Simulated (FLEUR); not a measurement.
## Co: 7 runs along one coordinate

System: Co (P6₃/mmc, 2 atoms in the cell).
Method: Kohn-Sham DFT of a periodic cell, PBE, all-electron, spin-polarised (FLEUR MaX-R8.1 (later development tree)).

The 7 runs differ only in the geometry, by an even scaling of the cell at fixed fractional positions. The structure derives from a Materials Project entry.

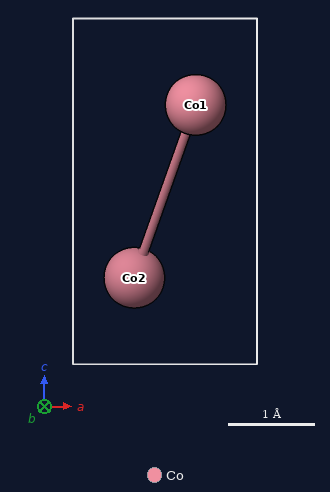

Figure 1. The structure of run 4 (ball-and-stick view of the cell of the calculation, along the b axis; atoms are numbered from 1 in the order of the input).

## Input of run 4
```
<?xml version="1.0" encoding="UTF-8" standalone="no"?>
<fleurInput fleurInputVersion="0.39">
   <comment>
      Co                                                                                                  
   </comment>
   <calculationSetup>
      <cutoffs Kmax="4.11" Gmax="12.8" GmaxXC="12.8" numbands="0"/>
      <scfLoop itmax="60" minDistance="0.00001" maxIterBroyd="15" imix="Anderson" alpha="0.05" precondParam="0.0" spinf="2.0" sdNocoIR="T"/>
      <coreElectrons ctail="T" frcor="F" kcrel="0" coretail_lmax="0"/>
      <xcFunctional name="pbe" relativisticCorrections="F"/>
      <magnetism jspins="2"/>
      <soc l_soc="F" theta="0.0" phi="0.0" spav="F"/>
      <expertModes spex="0" secvar="F"/>
      <geometryOptimization l_f="T" forcealpha="1.0" forcemix="BFGS" epsdisp="0.0005" epsforce="0.0002"/>
      <ldaU l_linMix="F" mixParam="0.05" spinf="1.0"/>
   </calculationSetup>
   <cell>
      <bzIntegration valenceElectrons="34.0" mode="hist" fermiSmearingEnergy="0.00183747">
         <kPointListSelection listName="default-1"/>
         <!-- k-points included here -->
         <xi:include xmlns:xi="http://www.w3.org/2001/XInclude" href="kpts.xml"> </xi:include>
      </bzIntegration>
      <!-- symmetry operations included here -->
      <xi:include xmlns:xi="http://www.w3.org/2001/XInclude" href="sym.xml"> </xi:include>
      <bulkLattice scale="1.0">
         <bravaisMatrix>
            <row-1>    4.6714027970857108     0.0000000000000000     0.0000000000000000</row-1>
            <row-2>   -2.3357013985428554     4.0455534935407949     0.0000000000000000</row-2>
            <row-3>    0.0000000000000000     0.0000000000000000     7.5988610187566321</row-3>
         </bravaisMatrix>
      </bulkLattice>
   </cell>
   <atomSpecies>
      <species name="Cobalt (Co2.000" element="Co" atomicNumber="27">
         <mtSphere radius="2.09" gridPoints="715" logIncrement="0.017"/>
         <atomicCutoffs lmax="9" lnonsphr="7"/>
         <electronConfig flipSpins="F">
            <coreConfig>(1s1/2) (2s1/2) (2p1/2) (2p3/2)</coreConfig>
            <valenceConfig>(3s1/2) (3p1/2) (3p3/2) (4s1/2) (3d3/2) (3d5/2)</valenceConfig>
            <stateOccupation state="(3d3/2)" spinUp="1.5" spinDown="1.3"/>
            <stateOccupation state="(3d5/2)" spinUp="3.0" spinDown="1.2"/>
         </electronConfig>
         <energyParameters s="4" p="4" d="3" f="4"/>
         <lo type="SCLO" l="0" n="3" eDeriv="0"/>
         <lo type="SCLO" l="1" n="3" eDeriv="0"/>
         <lo type="SCLO" l="1" n="3" eDeriv="1"/>
         <lo type="SCLO" l="2" n="3" eDeriv="2"/>
         <lo type="SCLO" l="3" n="4" eDeriv="2"/>
      </species>
   </atomSpecies>
   <atomGroups>
      <atomGroup species="Cobalt (Co2.000">
         <relPos label="                   1">-1.000/3.000 1.000/3.000 -1.000/4.000</relPos>
         <relPos label="                   2">1.000/3.000 -1.000/3.000 1.000/4.000</relPos>
         <force calculate="T" relaxXYZ="TTT"/>
      </atomGroup>
   </atomGroups>
   <output dos="F" band="F" slice="F">
      <checks vchk="F" cdinf="F"/>
      <bandDOS minEnergy="-.5*Htr" maxEnergy="0.5*Htr" sigma="0.015" storeEVData="T"/>
      <vacuumDOS vacdos="F" integ="F" star="F" nstars="0" locx1="0.0" locy1="0.0" locx2="0.0" locy2="0.0" nstm="0" tworkf="0.0"/>
      <unfoldingBand unfoldBand="F" supercellX="1" supercellY="1" supercellZ="1"/>
      <plotting iplot="0" polar="F">
         <plot TwoD="T" vec1="  1.0  0.0  0.0" vec2="  0.0  1.0  0.0" vec3="  0.0  0.0  1.0" zero="  0.0  0.0  0.0" file="plot"/>
      </plotting>
      <chargeDensitySlicing numkpt="0" minEigenval="0.0" maxEigenval="0.0" nnne="0" pallst="F"/>
      <specialOutput eonly="F"/>
      <moessbauerParams electricFieldGradient="T" isomerShift="T" coreHyperfine="T" valenceHyperfine="T"/>
      <magneticCircularDichroism mcd="F" energyLo="-10.0" energyUp="0.0"/>
   </output>
  <!-- We include the file relax.xml here to enable relaxations (see documentation) -->
  <xi:include xmlns:xi="http://www.w3.org/2001/XInclude" href="relax.xml"> <xi:fallback/> </xi:include>
</fleurInput>
```

Command:
```bash
inpgen -f crystal.txt -profile fastHighL; fleur_MPI
```

Lattice vectors (Å) and fractional positions of run 4:
```
   2.472000    0.000000    0.000000
  -1.236000    2.140815    0.000000
   0.000000    0.000000    4.021144
Co  0.666667  0.333333  0.750000
Co  0.333333  0.666667  0.250000
```

Run 5 has the same physical settings and fractional positions; its lattice vectors (Å) are:
```
   2.488371    0.000000    0.000000
  -1.244186    2.154993    0.000000
   0.000000    0.000000    4.047775
```

## Results, with one run withheld

```csv
run,volume per atom (Å³),"free energy per atom, from the lowest run given (meV)"
1,10.002,47.21
2,10.215,23.98
3,10.427,8.51
4,10.640,0.00
5,10.853,?
6,11.066,0.15
7,11.279,7.97
```

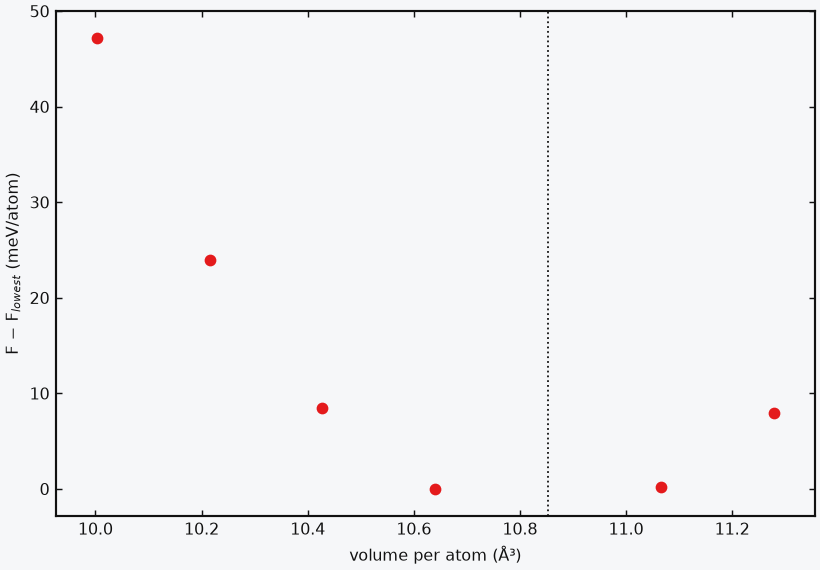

Figure 2. Free energy per atom of the runs given; the dotted line marks run 5.

Estimate the energy of run 5 from the others.

A cubic polynomial in V^(−2/3) (the Birch–Murnaghan form), fitted to the 6 runs given, misses them by at most 0.10 meV per atom. With x = V^(−2/3) − 0.20738 Å⁻², it reads F = 1.3973 + 2508.4 x + 3.9032e+05 x² + 8.6052e+05 x³ (meV per atom). At run 5 it gives −2.66 meV per atom, and the run itself gives −2.43. The fit has its minimum at 10.843 Å³ per atom, where V d²F/dV² gives 209 GPa. Cell shape and fractional positions are held, so this is the stiffness under even scaling; the relaxed bulk modulus wasn't computed.

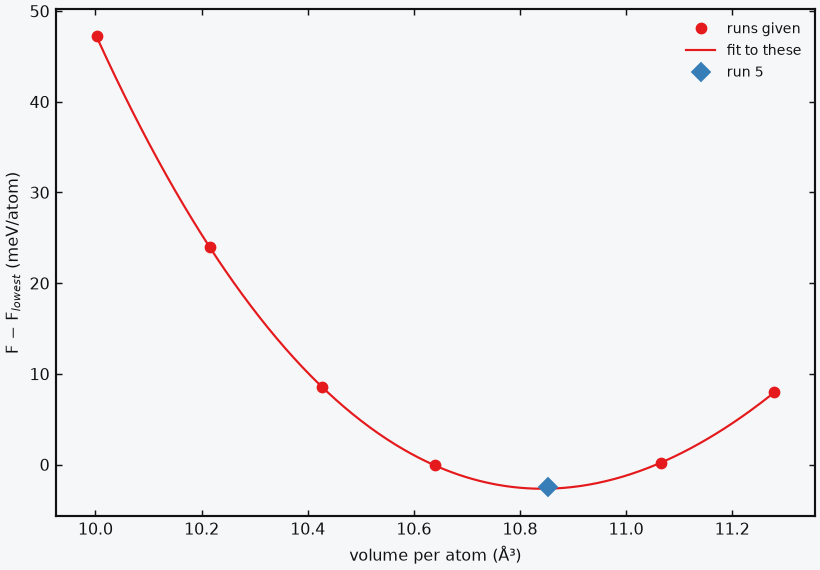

Figure 3. The fit and the withheld run.

## Output (run 5)
```
Welcome to FLEUR        (www.flapw.de)
      MaX-Release 8.1          (www.max-centre.eu)

 ========== k-point set info ==========
 Selected k-point list: default-1
 k-point list type: mesh
 12 x 12 x 7
 Number of k points: 76

 ------------Calculation Setup---------------------------
 Number of MPI-tasks      :            1
 Number of PE/node        :            1
 Number of OMP-threads    :            1
 Most efficient MPI parallelization for:
           1           2           4          19          38          76
 Additional eigenvalue parallelization possible
 Number of basis functions:          253
 Approximate size of matrices (H+S) per k-point:         0.001 GB
 --------------------------------------------------------

 Iteration:     1   Distance:       6.92734193 me/bohr^3

 Iteration:     2   Distance:       5.80256987 me/bohr^3

 Iteration:     3   Distance:       3.51961172 me/bohr^3

 Iteration:     4   Distance:       0.61675064 me/bohr^3

 Iteration:     5   Distance:       0.42637125 me/bohr^3

 Iteration:     6   Distance:       0.22311628 me/bohr^3

 Iteration:     7   Distance:       0.21983590 me/bohr^3

 Iteration:     8   Distance:       0.09851624 me/bohr^3

 Iteration:     9   Distance:       0.10856232 me/bohr^3

 Iteration:    10   Distance:       0.01511613 me/bohr^3

 Iteration:    11   Distance:       0.01499833 me/bohr^3

 Iteration:    12   Distance:       0.00528536 me/bohr^3

 Iteration:    13   Distance:       0.00050492 me/bohr^3

 Iteration:    14   Distance:       0.00058682 me/bohr^3

 Iteration:    15   Distance:       0.00019599 me/bohr^3

 Iteration:    16   Distance:       0.00018935 me/bohr^3

 Iteration:    17   Distance:       0.00013145 me/bohr^3

 Iteration:    18   Distance:       0.00001944 me/bohr^3

 Iteration:    19   Distance:       0.00000501 me/bohr^3

 ********************************************************************
 Run finished successfully
 Stop message:
   all done
 ********************************************************************
```

Wall times with 2 atoms in the input: PBE equation of state (6 runs), 47 to 51 s each; PBE single point, 1.9 min. They ran on one thread of Arm Neoverse V1. The times give a sense of scale, and aren't a controlled comparison. The hosts were shared with other jobs.
